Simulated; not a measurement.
# Migration path: V_Sr in SrCd₂P₂

A Sr vacancy in SrCd₂P₂ (P3̄m1), in a supercell of 40 atoms with charge −2. A path for a Sr atom between two relaxed sites was found by the nudged elastic band method with five images, the highest of which climbs to the saddle (PBEsol). Points are images; the line only guides the eye.

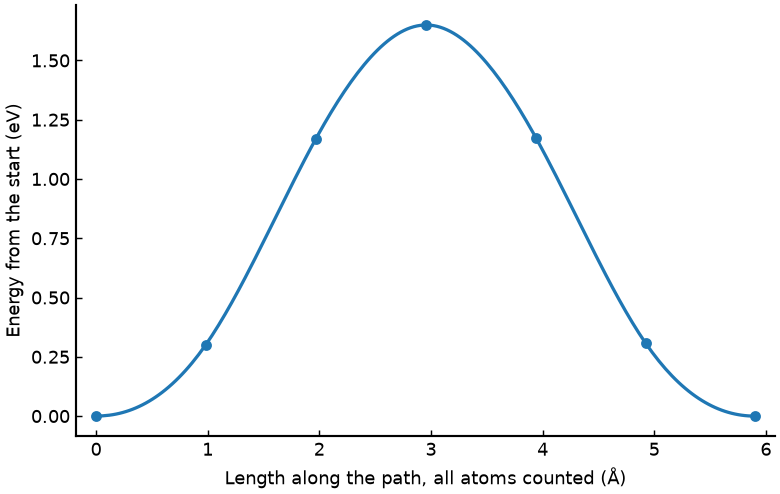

The barrier is 1.65 eV, the same both ways to within 0.01 eV. At the highest image the moving Sr atom is 2.83 Å from its nearest neighbour, a P atom, against 2.99 Å at the start. With an assumed attempt frequency of 10¹³ per second, that means less than one hop in a quarter of an hour at 500 K. No image-charge correction is applied; it largely cancels along a path at fixed charge. The host's structure is taken as given; whether SrCd₂P₂ has it at room conditions isn't tested.

Unless a measurement is named, the values are calculated.

Cost of the run (nudged elastic band, PBEsol, Sr7Cd16P16, 39 atoms, charge -2, k-mesh 1×1×1, cutoff 420 eV): 11 min of wall time on 4 threads of Intel Xeon Platinum 8488C (Sapphire Rapids), shared host.
